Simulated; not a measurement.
**Geometry relaxation of ZnCu3 (part 1 of 2)**

The run: geometry relaxation of ZnCu3 (4 atoms in the cell). Method and program: DFT r2SCAN, scalar-relativistic, plane waves, PAW, no spin polarisation.

The structure derives from a Materials Project entry. It belongs to a series of runs on one base structure; here: 1 of 4 Cu sites taken by Zn, cell and atoms relaxed. Figures and captions count atoms from 1; the log counts them from 0 in places.

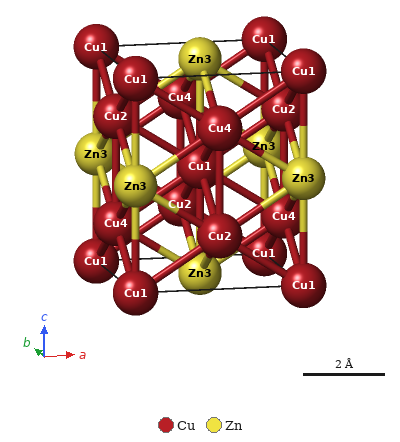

Fig. 1: The structure as given in the input (ball-and-stick view of the cell 2 times as large as that of the calculation, set on its symmetry axes, seen slightly off an axis; atoms are numbered from 1 in the order of the input). Near neighbours in the crystal (not all of them lie inside the picture): Cu has 8 Cu at 2.52 Å and 2 Zn at 2.70 Å; Cu has 6 Cu at 2.52 to 2.70 Å and 4 Zn at 2.52 Å; Zn has 10 Cu at 2.52 to 2.70 Å.

### The input
```yaml
crystal:
  lattice:
    - [0.0, 3.0166147948, -2.6972718775]
    - [-3.0166147948, 0.0, 2.6972718775]
    - [3.0166147948, 0.0, 2.6972718775]
  atoms:
    - { symbol: Cu, position: [0.0, 0.0, 0.0] }
    - { symbol: Cu, position: [0.5, 0.75, 0.25] }
    - { symbol: Zn, position: [0.0, 0.5, 0.5] }
    - { symbol: Cu, position: [0.5, 0.25, 0.75] }
basis:
  ecutwfc: 500
kpoints:
  mp_grid: { grid: [14, 14, 14] }
hamiltonian:
  xc: r2scan
scf:
  occupations: { method: gaussian, width: 0.1 }
output:
  forces: true
  stress: true
  eigenvalues: true
relax:
  adjacent_minimum: "off"
  f_tol: 0.015
  max_steps: 60
  cell: { stress_tol: 0.15 }
```

Launch command:
```bash
dft run input.yaml --threads 1 --pin off --max-ram 2560MiB --backend cpu --events-out ev --progress --plain --runs-dir out
```

### Output
```
Engine: dft, x86_64-unknown-linux-gnu
Pseudopotentials: kind: paw
Pseudopotential: Cu, paw, valence charge 19, recommended cutoff 500 eV (meta_gga), Cu.paw
Pseudopotential: Zn, paw, valence charge 12, recommended cutoff 500 eV (meta_gga), Zn.paw
Functional definition: r2SCAN
  parameter k0 = 0.174
  parameter k1 = 0.065
  parameter a1 = 4.9479
  exchange = r2scan_x(k0 = k0, k1 = k1, a1 = a1)
  correlation = r2scan_c
Crystal: 4 atoms, lattice volume = 49.090 Å³
Basis set: ecut = 500 eV, 1257 PW (Γ), exchange–correlation on 120×120×120 points (64 copies of the dense FFT grid, shifted against one another)
Bands: 42, of which v1, the nominal top of the filled ones, is band 35 counted from 1 (34 counted from 0)
Symmetry: 16 space group operations
Space group: I4/mmm (ITA 139), of the structure as read, at distance tolerance 3.7e-5 Å
k-points: 244 of 2744
Non-local potential: Cu, projectors of the file, l = 0: 3, l = 1: 2, l = 2: 3, l = 3: 1
Non-local potential: Zn, projectors of the file, l = 0: 2, l = 1: 2, l = 2: 3, l = 3: 1
PAW form: soft (Blöchl's): semilocal exchange-correlation on the pseudo side does not see the compensation charge
PAW frozen core: Cu, regenerated for the run's functional (the file was generated under x = pbe(κ = 0.804, μ = 0.2195149727645171), c = pbe(β = 0.06672455060314922))
PAW frozen core: Zn, regenerated for the run's functional (the file was generated under x = pbe(κ = 0.804, μ = 0.2195149727645171), c = pbe(β = 0.06672455060314922))
PAW one-centre angular grid: Cu, 590 points (default); XC on 160 Gauss nodes
PAW one-centre angular grid: Zn, 590 points (default); XC on 261 of its mesh's 2673 points in the sphere
Initial density: superposition of atomic densities (neutral atoms: chi_scale 0, normalization atom), corrected by the library's trained network
Initial wavefunctions: pseudopotential atomic-orbital guess
Functional: x = r2scan, c = r2scan; τ floored in thin density (d = 2e-4 eV/Å³)
SCF iter   1: F=—  HF=-23219.623598 eV  |F-HF|=—  |Δ(HF+E_count)|=         —  Δρ=3.62e-2  dr2=3.58e-1  dr2_τ=3.67e-3  ethr=1.77e-3  ⟨swp⟩=5.5  Hψ=36940  notcnv=0  defer=25
preconditioner: auto → Kerker (q_TF=auto, 2.888 Å⁻¹)  [metal: Δε(μ)=0.015 eV  Ē_g=11.536 eV  σ=0.100 eV  W_gap=0.09  n_scr=14 (ndim 8)  ℏωp=35.6 eV  f_vac=0.000  D(μ)=1.01/eV (n_scr^D=8)]
SCF iter   2: F=—  HF=-23219.587654 eV  |F-HF|=—  |Δ(HF+E_count)|=   3.59e-2  Δρ=1.24e-2  dr2=3.06e-2  dr2_τ=3.50e-3  ethr=5.19e-4  ⟨swp⟩=2.8  Hψ=20349  notcnv=0  defer=515
SCF iter   3: F=—  HF=-23219.564215 eV  |F-HF|=—  |Δ(HF+E_count)|=   2.34e-2  Δρ=8.46e-3  dr2=2.42e-2  dr2_τ=1.41e-4  ethr=4.44e-5  ⟨swp⟩=2.0  Hψ=19468  notcnv=0  defer=515
SCF iter   4: F=—  HF=-23219.559128 eV  |F-HF|=—  |Δ(HF+E_count)|=   5.09e-3  Δρ=2.84e-3  dr2=2.34e-3  dr2_τ=4.35e-5  ethr=3.51e-5  ⟨swp⟩=2.0  Hψ=13483  notcnv=0  defer=515
SCF iter   5: F=—  HF=-23219.558134 eV  |F-HF|=—  |Δ(HF+E_count)|=   9.94e-4  Δρ=1.01e-3  dr2=1.64e-4  dr2_τ=5.64e-6  ethr=3.39e-6  ⟨swp⟩=2.1  Hψ=13355  notcnv=0  defer=514
SCF iter   6: F=—  HF=-23219.558752 eV  |F-HF|=—  |Δ(HF+E_count)|=   6.18e-4  Δρ=7.50e-4  dr2=1.68e-4  dr2_τ=1.11e-6  ethr=2.38e-7  ⟨swp⟩=2.0  Hψ=18165  notcnv=0  defer=514
SCF iter   7: F=—  HF=-23219.558736 eV  |F-HF|=—  |Δ(HF+E_count)|=   1.63e-5  Δρ=1.65e-4  dr2=8.29e-6  dr2_τ=1.91e-7  ethr=2.38e-7  ⟨swp⟩=2.0  Hψ=13409  notcnv=0  defer=514
SCF iter   8: F=—  HF=-23219.558734 eV  |F-HF|=—  |Δ(HF+E_count)|=   1.42e-6  Δρ=7.22e-5  dr2=2.16e-6  dr2_τ=2.07e-8  ethr=1.20e-8  ⟨swp⟩=2.5  Hψ=16912  notcnv=0  defer=514
SCF iter   9: F=—  HF=-23219.558736 eV  |F-HF|=—  |Δ(HF+E_count)|=   1.48e-6  Δρ=3.25e-5  dr2=5.06e-7  dr2_τ=2.56e-9  ethr=3.13e-9  ⟨swp⟩=2.0  Hψ=15625  notcnv=0  defer=514
SCF iter  10: F=-23219.558736 eV  HF=-23219.558736 eV  |F-HF|=1.24e-8  |Δ(HF+E_count)|=   2.69e-8  Δρ=6.90e-6  dr2=1.40e-8  dr2_τ=2.27e-10  ethr=1.45e-10  ⟨swp⟩=7.6  Hψ=51949  notcnv=0
SCF 1 converged in 10 iterations: F = -23219.558736 eV  dr2 = 1.40e-8
  greatest PAW one-centre occupation: 1.000 electrons in one spin orbital (limit 2), on the Cu atom at site 0 (counted from 0), in its partial waves of l = 0
relax step   1: F+E_penalty+E_count = -23219.55873567 eV  Δ(F+E_penalty+E_count) = +0.000e0 eV  max|allowed force component| = 1.084e-18 eV/Å  Δτ_max = 0.0000 Å  P = -3.666 GPa  Ω = 49.090 Å³  (10 SCF iters, dr2 threshold 1.00e-7 eV, accepted)
Crystal: 4 atoms, lattice volume = 48.331 Å³
Basis set: ecut = 500 eV, 1233 PW (Γ), exchange–correlation on 120×120×120 points (64 copies of the dense FFT grid, shifted against one another)
Initial density: handed on by an earlier stage of this run
Initial wavefunctions: those handed on with the density
iter 1 solved again at ethr=1.99e-5 eV; its pass at ethr=3.10e-3 eV (dr2=1.37e-2 eV) is discarded
SCF iter   1: F=—  HF=-23219.560494 eV  |F-HF|=—  |Δ(HF+E_count)|=         —  Δρ=6.64e-3  dr2=1.39e-2  dr2_τ=1.09e-2  ethr=1.99e-5  ⟨swp⟩=1.9  Hψ=48794  notcnv=0
preconditioner: auto → Kerker (q_TF=auto, 2.895 Å⁻¹)  [metal: Δε(μ)=0.016 eV  Ē_g=11.444 eV  σ=0.100 eV  W_gap=0.09  n_scr=14 (ndim 8)  ℏωp=35.8 eV  f_vac=0.000  D(μ)=1.00/eV (n_scr^D=8)]
SCF iter   2: F=—  HF=-23219.577778 eV  |F-HF|=—  |Δ(HF+E_count)|=   1.73e-2  Δρ=4.52e-3  dr2=4.15e-3  dr2_τ=1.19e-4  ethr=1.99e-5  ⟨swp⟩=2.1  Hψ=18550  notcnv=0
SCF iter   3: F=—  HF=-23219.576184 eV  |F-HF|=—  |Δ(HF+E_count)|=   1.59e-3  Δρ=6.83e-4  dr2=2.02e-4  dr2_τ=2.14e-6  ethr=6.02e-6  ⟨swp⟩=2.0  Hψ=14364  notcnv=0
SCF iter   4: F=—  HF=-23219.576205 eV  |F-HF|=—  |Δ(HF+E_count)|=   2.09e-5  Δρ=3.63e-4  dr2=5.06e-5  dr2_τ=7.24e-7  ethr=2.92e-7  ⟨swp⟩=2.0  Hψ=16443  notcnv=0
SCF iter   5: F=—  HF=-23219.576274 eV  |F-HF|=—  |Δ(HF+E_count)|=   6.95e-5  Δρ=5.10e-4  dr2=5.37e-5  dr2_τ=5.18e-7  ethr=7.33e-8  ⟨swp⟩=2.0  Hψ=17862  notcnv=0
SCF iter   6: F=—  HF=-23219.576270 eV  |F-HF|=—  |Δ(HF+E_count)|=   4.09e-6  Δρ=3.85e-4  dr2=3.68e-5  dr2_τ=1.37e-7  ethr=7.33e-8  ⟨swp⟩=2.1  Hψ=12449  notcnv=0
SCF iter   7: F=—  HF=-23219.576266 eV  |F-HF|=—  |Δ(HF+E_count)|=   4.39e-6  Δρ=1.28e-4  dr2=4.32e-6  dr2_τ=2.75e-8  ethr=5.33e-8  ⟨swp⟩=2.4  Hψ=13754  notcnv=0
SCF iter   8: F=—  HF=-23219.576265 eV  |F-HF|=—  |Δ(HF+E_count)|=   5.32e-7  Δρ=5.82e-5  dr2=8.60e-7  dr2_τ=1.18e-8  ethr=6.26e-9  ⟨swp⟩=2.0  Hψ=12926  notcnv=0
SCF iter   9: F=-23219.576265 eV  HF=-23219.576266 eV  |F-HF|=3.04e-7  |Δ(HF+E_count)|=   3.05e-7  Δρ=3.45e-5  dr2=3.67e-7  dr2_τ=9.98e-10  ethr=5.80e-10  ⟨swp⟩=5.6  Hψ=44678  notcnv=0
SCF 2 converged in 9 iterations: F = -23219.576265 eV  dr2 = 3.67e-7
relax step   2: F+E_penalty+E_count = -23219.57626520 eV  Δ(F+E_penalty+E_count) = -1.753e-2 eV  max|allowed force component| = 1.952e-18 eV/Å  Δτ_max = 0.0000 Å  P = -1.640 GPa  Ω = 48.331 Å³  energy of the carried Pulay correction = +3.634e-4 eV  (9 SCF iters, dr2 threshold 4.00e-7 eV, accepted)
Crystal: 4 atoms, lattice volume = 47.541 Å³
Basis set: ecut = 500 eV, 1209 PW (Γ), exchange–correlation on 120×120×120 points (64 copies of the dense FFT grid, shifted against one another)
iter 1 solved again at ethr=2.17e-5 eV; its pass at ethr=3.10e-3 eV (dr2=1.50e-2 eV) is discarded
SCF iter   1: F=—  HF=-23219.553785 eV  |F-HF|=—  |Δ(HF+E_count)|=         —  Δρ=7.02e-3  dr2=1.52e-2  dr2_τ=2.30e-2  ethr=2.17e-5  ⟨swp⟩=2.0  Hψ=51533  notcnv=0
preconditioner: auto → Kerker (q_TF=auto, 2.903 Å⁻¹)  [metal: Δε(μ)=0.009 eV  Ē_g=11.574 eV  σ=0.100 eV  W_gap=0.05  n_scr=14 (ndim 8)  ℏωp=36.1 eV  f_vac=0.000  D(μ)=1.08/eV (n_scr^D=8)]
SCF iter   2: F=—  HF=-23219.588300 eV  |F-HF|=—  |Δ(HF+E_count)|=   3.45e-2  Δρ=4.67e-3  dr2=4.30e-3  dr2_τ=1.33e-4  ethr=2.17e-5  ⟨swp⟩=2.0  Hψ=20068  notcnv=0
SCF iter   3: F=—  HF=-23219.586684 eV  |F-HF|=—  |Δ(HF+E_count)|=   1.62e-3  Δρ=9.31e-4  dr2=3.15e-4  dr2_τ=4.04e-6  ethr=6.24e-6  ⟨swp⟩=2.0  Hψ=14739  notcnv=0
SCF iter   4: F=—  HF=-23219.586764 eV  |F-HF|=—  |Δ(HF+E_count)|=   8.03e-5  Δρ=4.78e-4  dr2=6.96e-5  dr2_τ=1.36e-6  ethr=4.56e-7  ⟨swp⟩=2.0  Hψ=18392  notcnv=0
SCF iter   5: F=—  HF=-23219.586851 eV  |F-HF|=—  |Δ(HF+E_count)|=   8.67e-5  Δρ=5.11e-4  dr2=5.17e-5  dr2_τ=6.43e-7  ethr=1.01e-7  ⟨swp⟩=2.0  Hψ=16575  notcnv=0
SCF iter   6: F=—  HF=-23219.586850 eV  |F-HF|=—  |Δ(HF+E_count)|=   1.03e-6  Δρ=3.47e-4  dr2=2.75e-5  dr2_τ=1.61e-7  ethr=7.50e-8  ⟨swp⟩=2.2  Hψ=13894  notcnv=0
SCF iter   7: F=—  HF=-23219.586850 eV  |F-HF|=—  |Δ(HF+E_count)|=   5.53e-7  Δρ=8.23e-5  dr2=1.80e-6  dr2_τ=2.13e-8  ethr=3.99e-8  ⟨swp⟩=2.4  Hψ=14811  notcnv=0
SCF iter   8: F=—  HF=-23219.586850 eV  |F-HF|=—  |Δ(HF+E_count)|=   8.33e-7  Δρ=7.42e-5  dr2=1.68e-6  dr2_τ=9.54e-9  ethr=5.80e-10  ⟨swp⟩=6.7  Hψ=53240  notcnv=0
SCF iter   9: F=-23219.586850 eV  HF=-23219.586850 eV  |F-HF|=1.98e-7  |Δ(HF+E_count)|=   2.14e-7  Δρ=2.66e-5  dr2=2.19e-7  dr2_τ=1.41e-9  ethr=5.80e-10  ⟨swp⟩=3.8  Hψ=43097  notcnv=0
SCF 3 converged in 9 iterations: F = -23219.586850 eV  dr2 = 2.19e-7
relax step   3: F+E_penalty+E_count = -23219.58685000 eV  Δ(F+E_penalty+E_count) = -1.058e-2 eV  max|allowed force component| = 1.735e-18 eV/Å  Δτ_max = 0.0000 Å  P = +0.639 GPa  Ω = 47.541 Å³  energy of the carried Pulay correction = +7.573e-4 eV  (9 SCF iters, dr2 threshold 4.00e-7 eV, accepted)
Crystal: 4 atoms, lattice volume = 47.458 Å³
Basis set: ecut = 500 eV, 1211 PW (Γ), exchange–correlation on 120×120×120 points (64 copies of the dense FFT grid, shifted against one another)
iter 1 solved again at ethr=4.96e-7 eV; its pass at ethr=3.10e-3 eV (dr2=3.42e-4 eV) is discarded
SCF iter   1: F=—  HF=-23219.577402 eV  |F-HF|=—  |Δ(HF+E_count)|=         —  Δρ=1.19e-3  dr2=3.46e-4  dr2_τ=9.92e-3  ethr=4.96e-7  ⟨swp⟩=3.1  Hψ=57940  notcnv=0
preconditioner: auto → Kerker (q_TF=auto, 2.904 Å⁻¹)  [metal: Δε(μ)=0.015 eV  Ē_g=11.609 eV  σ=0.100 eV  W_gap=0.09  n_scr=14 (ndim 8)  ℏωp=36.2 eV  f_vac=0.000  D(μ)=0.94/eV (n_scr^D=0)]
SCF iter   2: F=—  HF=-23219.590932 eV  |F-HF|=—  |Δ(HF+E_count)|=   1.35e-2  Δρ=7.23e-4  dr2=1.07e-4  dr2_τ=4.55e-6  ethr=4.96e-7  ⟨swp⟩=2.2  Hψ=18801  notcnv=0
SCF iter   3: F=—  HF=-23219.590965 eV  |F-HF|=—  |Δ(HF+E_count)|=   3.34e-5  Δρ=4.66e-4  dr2=5.50e-5  dr2_τ=9.98e-7  ethr=1.55e-7  ⟨swp⟩=2.0  Hψ=15745  notcnv=0
SCF iter   4: F=—  HF=-23219.590994 eV  |F-HF|=—  |Δ(HF+E_count)|=   2.93e-5  Δρ=2.92e-4  dr2=1.93e-5  dr2_τ=3.81e-7  ethr=7.96e-8  ⟨swp⟩=2.0  Hψ=16823  notcnv=0
SCF iter   5: F=—  HF=-23219.591008 eV  |F-HF|=—  |Δ(HF+E_count)|=   1.38e-5  Δρ=7.41e-5  dr2=1.50e-6  dr2_τ=2.36e-8  ethr=2.80e-8  ⟨swp⟩=2.0  Hψ=17242  notcnv=0
SCF iter   6: F=—  HF=-23219.591009 eV  |F-HF|=—  |Δ(HF+E_count)|=   8.01e-7  Δρ=4.60e-5  dr2=5.90e-7  dr2_τ=7.22e-9  ethr=5.80e-10  ⟨swp⟩=7.9  Hψ=57635  notcnv=0
SCF iter   7: F=-23219.591009 eV  HF=-23219.591009 eV  |F-HF|=6.96e-9  |Δ(HF+E_count)|=   2.94e-7  Δρ=1.28e-5  dr2=6.65e-8  dr2_τ=7.17e-10  ethr=5.80e-10  ⟨swp⟩=6.3  Hψ=47650  notcnv=0
SCF 4 converged in 7 iterations: F = -23219.591009 eV  dr2 = 6.65e-8
relax step   4: F+E_penalty+E_count = -23219.59100870 eV  Δ(F+E_penalty+E_count) = -4.159e-3 eV  max|allowed force component| = 1.735e-18 eV/Å  Δτ_max = 0.0000 Å  P = +0.839 GPa  Ω = 47.458 Å³  energy of the carried Pulay correction = +8.129e-4 eV  (7 SCF iters, dr2 threshold 4.00e-7 eV, accepted)
Crystal: 4 atoms, lattice volume = 47.718 Å³
Basis set: ecut = 500 eV, 1219 PW (Γ), exchange–correlation on 120×120×120 points (64 copies of the dense FFT grid, shifted against one another)
iter 1 solved again at ethr=2.85e-6 eV; its pass at ethr=3.10e-3 eV (dr2=1.97e-3 eV) is discarded
SCF iter   1: F=—  HF=-23219.579867 eV  |F-HF|=—  |Δ(HF+E_count)|=         —  Δρ=2.61e-3  dr2=2.02e-3  dr2_τ=9.94e-3  ethr=2.85e-6  ⟨swp⟩=3.0  Hψ=57649  notcnv=0
preconditioner: auto → Kerker (q_TF=auto, 2.901 Å⁻¹)  [metal: Δε(μ)=0.024 eV  Ē_g=11.573 eV  σ=0.100 eV  W_gap=0.14  n_scr=14 (ndim 8)  ℏωp=36.1 eV  f_vac=0.000  D(μ)=0.95/eV (n_scr^D=8)]
SCF iter   2: F=—  HF=-23219.593216 eV  |F-HF|=—  |Δ(HF+E_count)|=   1.33e-2  Δρ=1.77e-3  dr2=6.48e-4  dr2_τ=1.94e-5  ethr=2.85e-6  ⟨swp⟩=2.0  Hψ=18794  notcnv=0
SCF iter   3: F=—  HF=-23219.593014 eV  |F-HF|=—  |Δ(HF+E_count)|=   2.02e-4  Δρ=4.95e-4  dr2=6.52e-5  dr2_τ=1.43e-6  ethr=9.39e-7  ⟨swp⟩=2.0  Hψ=15171  notcnv=0
SCF iter   4: F=—  HF=-23219.593046 eV  |F-HF|=—  |Δ(HF+E_count)|=   3.27e-5  Δρ=2.84e-4  dr2=2.09e-5  dr2_τ=4.53e-7  ethr=9.44e-8  ⟨swp⟩=2.0  Hψ=18259  notcnv=0
SCF iter   5: F=—  HF=-23219.593072 eV  |F-HF|=—  |Δ(HF+E_count)|=   2.60e-5  Δρ=2.08e-4  dr2=9.98e-6  dr2_τ=1.22e-7  ethr=3.03e-8  ⟨swp⟩=2.2  Hψ=16808  notcnv=0
SCF iter   6: F=—  HF=-23219.593071 eV  |F-HF|=—  |Δ(HF+E_count)|=   1.49e-6  Δρ=1.23e-4  dr2=3.84e-6  dr2_τ=3.30e-8  ethr=1.45e-8  ⟨swp⟩=3.1  Hψ=15827  notcnv=0
SCF iter   7: F=—  HF=-23219.593071 eV  |F-HF|=—  |Δ(HF+E_count)|=   4.34e-7  Δρ=5.00e-5  dr2=8.10e-7  dr2_τ=6.67e-9  ethr=5.57e-9  ⟨swp⟩=2.0  Hψ=16188  notcnv=0
SCF iter   8: F=-23219.593071 eV  HF=-23219.593071 eV  |F-HF|=2.52e-8  |Δ(HF+E_count)|=   5.08e-8  Δρ=2.61e-5  dr2=2.37e-7  dr2_τ=2.93e-9  ethr=5.80e-10  ⟨swp⟩=7.0  Hψ=53072  notcnv=0
SCF 5 converged in 8 iterations: F = -23219.593071 eV  dr2 = 2.37e-7
relax step   5: F+E_penalty+E_count = -23219.59307118 eV  Δ(F+E_penalty+E_count) = -2.062e-3 eV  max|allowed force component| = 2.168e-19 eV/Å  Δτ_max = 0.0000 Å  P = -0.030 GPa  Ω = 47.718 Å³  energy of the carried Pulay correction = +7.039e-4 eV  (8 SCF iters, dr2 threshold 4.00e-7 eV, accepted)
Initial wavefunctions: pseudopotential atomic-orbital guess (no wavefunctions were taken with the density)
iter 1 solved again at ethr=4.01e-8 eV; its pass at ethr=3.10e-3 eV (dr2=2.77e-5 eV) is discarded
```

The r2SCAN cell relaxation behind this (4 atoms in its input) took 3.2 min of wall time on one thread of Intel Xeon 6975P-C (Granite Rapids), with a peak memory of 0.86 GiB. The host was shared, so the time is rough. The program was a development build.
